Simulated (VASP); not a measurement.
# Dielectric calculation, with input and output: In2Si2O7 (part 1 of 2)

In2Si2O7 (11 atoms in the cell), computed with Kohn-Sham DFT of a periodic cell, PBE, VASP PAW PBE potentials, recommended, no spin polarisation (VASP 6.6.1).

The structure derives from an entry of the Crystallography Open Database. It belongs to a series of runs on one base structure; here: grid = ENCUT=520 k=2x2x3 EDIFF=1e-08 PREC=Accurate LREAL=False SIGMA=0.01.

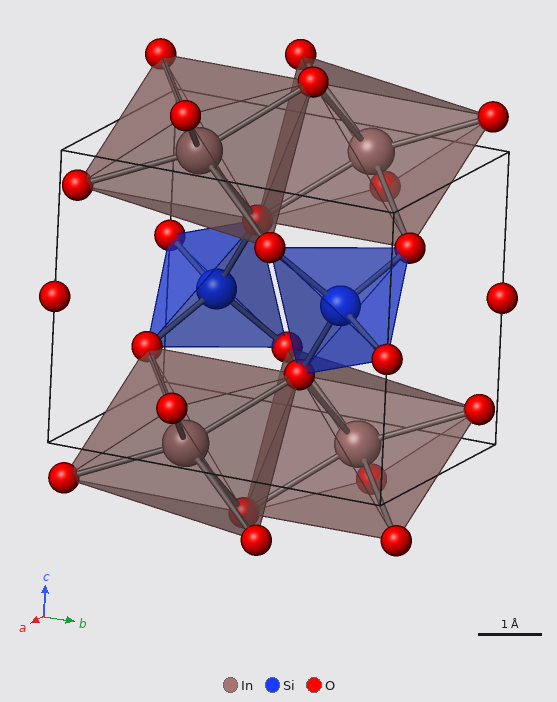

Figure 1. The input geometry (polyhedral view of the cell of the calculation, seen slightly off an axis; polyhedra are completed across the faces of the cell).

INCAR
```
SYSTEM = In2Si2O7
  PREC = Accurate
  ENCUT = 520
  EDIFF = 1E-8
  ISMEAR = 0
  SIGMA = 0.01
  LREAL = .False.
  LASPH = .True.
  NELM = 100
  ALGO = Normal
  ISIF = 2
  LWAVE = .False.
  LCHARG = .False.
  GGA = PE
  LEPSILON = .True.
```

KPOINTS
```
Automatic mesh
0
Gamma
  2 2 3
  0 0 0
```

POSCAR
```
In2Si2O7
1.0
    3.3130000000     -4.3020000000      0.0000000000
    3.3130000000      4.3020000000      0.0000000000
   -1.0540412082      0.0000000000      4.5874661995
In Si O
2 2 7
Direct
    0.3077100000      0.6922900000      0.0000000000
    0.6922900000      0.3077100000      0.0000000000
    0.7797000000      0.7797000000      0.5899000000
    0.2203000000      0.2203000000      0.4101000000
    0.3912000000      0.0784000000      0.2183000000
    0.9216000000      0.6088000000      0.7817000000
    0.6088000000      0.9216000000      0.7817000000
    0.0784000000      0.3912000000      0.2183000000
    0.6098000000      0.6098000000      0.2823000000
    0.3902000000      0.3902000000      0.7177000000
    0.0000000000      0.0000000000      0.5000000000
```

Run on 1 thread of Intel Xeon (Emerald Rapids), 450 GiB of memory available, shared host.

Launched with:
```bash
cat potpaw_PBE.64/In_d/POTCAR potpaw_PBE.64/Si/POTCAR potpaw_PBE.64/O/POTCAR > POTCAR
mpirun -np 1 vasp_std > vasp.out
```

OSZICAR
```
N       E                     dE             d eps       ncg     rms          rms(c)
DAV:   1     0.100947609286E+04    0.10095E+04   -0.36981E+04   548   0.205E+03
DAV:   2     0.848405320778E+02   -0.92464E+03   -0.88811E+03   598   0.563E+02
DAV:   3    -0.774216010150E+02   -0.16226E+03   -0.15991E+03   605   0.237E+02
DAV:   4    -0.867754546599E+02   -0.93539E+01   -0.92945E+01   720   0.621E+01
DAV:   5    -0.870628530434E+02   -0.28740E+00   -0.28688E+00   680   0.106E+01    0.262E+01
DAV:   6    -0.749644189559E+02    0.12098E+02   -0.48797E+01   904   0.737E+01    0.164E+01
DAV:   7    -0.751929637308E+02   -0.22854E+00   -0.42503E+00   624   0.110E+01    0.546E+00
DAV:   8    -0.751577735507E+02    0.35190E-01   -0.25725E-01   768   0.363E+00    0.295E+00
DAV:   9    -0.751594513874E+02   -0.16778E-02   -0.71760E-02   808   0.270E+00    0.446E-01
DAV:  10    -0.751612617975E+02   -0.18104E-02   -0.10892E-02   755   0.840E-01    0.433E-01
[... 157 further cycles ...]
RMM:  14    -0.899808282361E+00    0.36623E-06   -0.27937E-06  1076   0.754E-04    0.768E-03
RMM:  15    -0.899805845371E+00    0.24370E-05   -0.33827E-06  1105   0.698E-04    0.329E-03
RMM:  16    -0.899805402331E+00    0.44304E-06   -0.43938E-06  1102   0.571E-04    0.174E-03
RMM:  17    -0.899805071083E+00    0.33125E-06   -0.35422E-06  1078   0.493E-04    0.834E-04
RMM:  18    -0.899805094386E+00   -0.23303E-07   -0.29631E-06  1091   0.456E-04    0.352E-04
RMM:  19    -0.899805206529E+00   -0.11214E-06   -0.43706E-06  1059   0.441E-04    0.222E-04
RMM:  20    -0.899805206140E+00    0.38896E-09   -0.41754E-06  1073   0.437E-04    0.759E-05
RMM:  21    -0.899805231896E+00   -0.25755E-07   -0.49275E-06  1077   0.434E-04    0.489E-05
RMM:  22    -0.899805261349E+00   -0.29453E-07   -0.43163E-06  1092   0.433E-04    0.171E-05
RMM:  23    -0.899805267551E+00   -0.62027E-08   -0.47617E-06  1090   0.431E-04    0.315E-06
```

Parts of OUTCAR
```
SYSTEM = In2Si2O7
   PREC = Accurate
   ENCUT = 520
   EDIFF = 1E-8
   ISMEAR = 0
   LREAL = .False.
   LASPH = .True.
   NELM = 100
   ISIF = 2
   GGA = PE
   LEPSILON = .True.

 Found      6 irreducible k-points:

 Following reciprocal coordinates:
            Coordinates               Weight
  0.000000  0.000000  0.000000      1.000000
  0.500000  0.000000  0.000000      2.000000
  0.500000  0.500000  0.000000      1.000000
  0.000000  0.000000  0.333333      2.000000
  0.500000  0.000000  0.333333      4.000000
  0.500000  0.500000  0.333333      2.000000
   k-points           NKPTS =      6   k-points in BZ     NKDIM =      6   number of bands    NBANDS=     45
   number of dos      NEDOS =    301   number of ions     NIONS =     11
   total plane-waves  NPLWV =  57600
   dimension x,y,z NGX =    40 NGY =   40 NGZ =   36
   dimension x,y,z NGXF=    80 NGYF=   80 NGZF=   72
   ions per type =               2   2   7
   NGX,Y,Z   is equivalent  to a cutoff of  12.25, 12.25, 12.71 a.u.
   NGXF,Y,Z  is equivalent  to a cutoff of  24.49, 24.49, 25.43 a.u.
 SYSTEM =  In2Si2O7
   PREC   = accura    normal or accurate (medium, high low for compatibility)
   ISTART =      0    job   : 0-new  1-cont  2-samecut
   ICHARG =      2    charge: 1-file 2-atom 10-const
   ISPIN  =      1    spin polarized calculation?
   LNONCOLLINEAR =      F non collinear calculations
   LSORBIT =      F    spin-orbit coupling
   LASPH  =      T    aspherical Exc in radial PAW
   ENCUT  =  520.0 eV  38.22 Ry    6.18 a.u.  10.10 10.10  8.75*2*pi/ulx,y,z
   NELM   =    100;   NELMIN=  2; NELMDL= -5     # of ELM steps
   EDIFF  = 0.1E-07   stopping-criterion for ELM
   LREAL  =      F    real-space projection
   EDIFFG = 0.1E-06   stopping-criterion for IOM
   NSW    =      0    number of steps for IOM
   IBRION =     -1    ionic relax: 0-MD 1-quasi-New 2-CG
   NFREE  =      0    steps in history (QN), initial steepest desc. (CG)
   ISIF   =      2    stress and relaxation
   ISYM   =      2    0-nonsym 1-usesym 2-fastsym
   POTIM  = 0.5000    time-step for ionic-motion
   TEBEG  =    0.0;   TEEND  =   0.0 temperature during run
   PSTRESS=    0.0 pullay stress
   NELECT =      76.0000    total number of electrons
   NUPDOWN=      -1.0000    fix difference up-down
   EMIN   =  10.00;   EMAX   =-10.00  energy-range for DOS
   EFERMI =   0.00;   METHOD = LEGACY
   ISMEAR =     0;   SIGMA  =   0.01  broadening in eV -4-tet -1-fermi 0-gaus
   EFERMI_NEDOS =   21; number of points for ismear=-14 and -15
   IALGO  =     38    algorithm
   IMIX   =      4    mixing-type and parameters
     AMIX     =   0.40;   BMIX     =  1.00
     AMIX_MAG =   1.60;   BMIX_MAG =  1.00
  volume/ion in A,a.u.               =      11.89        80.22
  Fermi-wavevector in a.u.,A,eV,Ry     =   1.366201  2.581745 25.395328  1.866504
  Thomas-Fermi vector in A             =   2.492362
   LORBIT       =      0    0 simple, 1 ext, 2 COOP (PROOUT), +10 PAW based schemes
   GGA     = PE    functional components
   LHFCALC =     F    Hartree Fock is set to
   AEXX    =    0.0000 exact exchange contribution
   IVDW    =     0    specifies the selected vdW correction
   LEPSILON=     T    determine dielectric tensor
   LRPA    =     F    only Hartree local field effects (RPA)
 non-spin polarized calculation
 Gauss-broadening in eV      SIGMA  =   0.01
  energy-cutoff  :      520.00
  volume of cell :      130.77
 maximum number of plane-waves:      3541
   NGX = 21   NGY = 21   NGZ = 17

--------------------------------------- Ionic step        1  -------------------------------------------

 number of electron      76.0000017 magnetization

 E-fermi :   4.0826     XC(G=0): -10.5150     alpha+bet :-12.8465

 val. band max:        4.0333136277   @ k =   0.0000   0.0000   0.0000
 cond. band min:       7.1381649726   @ k =   0.0000   0.0000   0.0000
 fundamental gap:      3.1048513449
 Fermi energy:         4.0825600271

 k-point     1 :       0.0000    0.0000    0.0000
  band No.  band energies     occupation
      1     -15.0462      2.00000
      2     -13.7291      2.00000
      3     -13.4952      2.00000
      4     -13.1249      2.00000
      5     -13.0026      2.00000
      6     -12.9366      2.00000
      7     -12.8967      2.00000
      8      -8.2016      2.00000
      9      -8.0592      2.00000
     10      -8.0551      2.00000
     11      -8.0414      2.00000
     12      -8.0056      2.00000
     13      -7.9946      2.00000
     14      -7.9555      2.00000
     15      -7.9039      2.00000
     16      -7.8767      2.00000
     17      -7.7170      2.00000
     18      -3.2668      2.00000
     19      -2.8471      2.00000
     20      -1.4006      2.00000
     21      -0.4177      2.00000
     22      -0.3718      2.00000
     23       0.0381      2.00000
     24       0.5419      2.00000
     25       0.5522      2.00000
     26       1.1934      2.00000
     27       1.3314      2.00000
     28       1.3853      2.00000
     29       2.1860      2.00000
     30       2.1894      2.00000
     31       2.5091      2.00000
     32       2.7724      2.00000
     33       2.8354      2.00000
     34       3.0585      2.00000
     35       3.2614      2.00000
     36       3.5375      2.00000
     37       3.6449      2.00000
     38       4.0333      2.00000
     39       7.1382      0.00000
     40      10.5614      0.00000
     41      12.0257      0.00000
     42      12.5753      0.00000
     43      12.7119      0.00000
     44      14.4592      0.00000
     45      14.4925      0.00000

 k-point     2 :       0.5000    0.0000    0.0000
  band No.  band energies     occupation
      1     -14.6997      2.00000
      2     -14.3522      2.00000
      3     -13.2835      2.00000
      4     -13.0684      2.00000
      5     -13.0292      2.00000
      6     -12.9514      2.00000
      7     -12.9042      2.00000
      8      -8.2119      2.00000
      9      -8.1429      2.00000
     10      -8.1066      2.00000
     11      -8.0812      2.00000
     12      -8.0536      2.00000
     13      -7.9320      2.00000
     14      -7.9000      2.00000
     15      -7.8723      2.00000
     16      -7.7461      2.00000
     17      -7.6382      2.00000
     18      -3.8246      2.00000
     19      -2.0147      2.00000
     20      -1.3138      2.00000
     21      -0.5016      2.00000
     22      -0.1576      2.00000
     23      -0.1411      2.00000
     24       0.3813      2.00000
     25       0.4138      2.00000
     26       0.8651      2.00000
     27       1.2420      2.00000
     28       1.6471      2.00000
     29       2.0694      2.00000
     30       2.1830      2.00000
     31       2.5205      2.00000
     32       2.7128      2.00000
     33       2.7974      2.00000
     34       2.8486      2.00000
     35       3.4400      2.00000
     36       3.4977      2.00000
     37       3.6944      2.00000
     38       3.9125      2.00000
     39       9.2384      0.00000
     40       9.5323      0.00000
     41      11.8099      0.00000
     42      12.8113      0.00000
     43      12.9182      0.00000
     44      13.7524      0.00000
     45      13.9756      0.00000

 k-point     3 :       0.5000    0.5000    0.0000
  band No.  band energies     occupation
      1     -14.7915      2.00000
      2     -13.8589      2.00000
      3     -13.4159      2.00000
      4     -13.3348      2.00000
      5     -13.1405      2.00000
      6     -13.0542      2.00000
      7     -12.7965      2.00000
      8      -8.2003      2.00000
      9      -8.1317      2.00000
     10      -8.1296      2.00000
     11      -8.1133      2.00000
     12      -8.0727      2.00000
     13      -7.9494      2.00000
     14      -7.8951      2.00000
     15      -7.7833      2.00000
     16      -7.6490      2.00000
     17      -7.6378      2.00000
     18      -3.6129      2.00000
     19      -1.8422      2.00000
     20      -1.0153      2.00000
     21      -0.9000      2.00000
     22      -0.8393      2.00000
     23      -0.2130      2.00000
     24       0.4245      2.00000
     25       0.5164      2.00000
     26       0.7811      2.00000
     27       1.2849      2.00000
     28       1.5337      2.00000
     29       1.9950      2.00000
     30       2.1640      2.00000
     31       2.3749      2.00000
     32       2.9950      2.00000
     33       3.1284      2.00000
     34       3.1486      2.00000
     35       3.2279      2.00000
     36       3.5456      2.00000
     37       3.6922      2.00000
     38       3.9347      2.00000
     39       9.6497      0.00000
     40      10.1626      0.00000
     41      11.4265      0.00000
     42      12.3116      0.00000
     43      12.7934      0.00000
     44      13.4422      0.00000
     45      14.2066      0.00000

 k-point     4 :       0.0000    0.0000    0.3333
  band No.  band energies     occupation
      1     -14.8519      2.00000
      2     -13.7776      2.00000
      3     -13.4702      2.00000
      4     -13.2048      2.00000
      5     -13.0751      2.00000
      6     -13.0198      2.00000
      7     -12.9537      2.00000
      8      -8.2176      2.00000
      9      -8.1083      2.00000
     10      -8.0516      2.00000
     11      -8.0390      2.00000
     12      -8.0089      2.00000
     13      -7.9884      2.00000
     14      -7.9450      2.00000
     15      -7.8987      2.00000
     16      -7.6968      2.00000
     17      -7.6689      2.00000
     18      -3.4901      2.00000
     19      -1.9826      2.00000
     20      -1.1720      2.00000
     21      -1.1626      2.00000
     22      -0.8039      2.00000
     23      -0.3256      2.00000
     24       0.5063      2.00000
     25       0.5358      2.00000
     26       1.0745      2.00000
     27       1.1484      2.00000
     28       1.5049      2.00000
     29       1.8158      2.00000
     30       2.3714      2.00000
     31       2.6551      2.00000
     32       2.6787      2.00000
     33       2.9474      2.00000
     34       3.1138      2.00000
     35       3.5671      2.00000
     36       3.7831      2.00000
     37       3.8441      2.00000
     38       4.0032      2.00000
     39       8.4842      0.00000
     40      10.7386      0.00000
     41      11.0212      0.00000
     42      12.9551      0.00000
     43      12.9965      0.00000
     44      14.0024      0.00000
     45      14.1709      0.00000
```

The VASP run behind this (11 atoms in its input) took 5.6 min of wall time on one MPI rank of Intel Xeon Platinum 8559C (Emerald Rapids). The machine was shared with other jobs, which can slow a run.
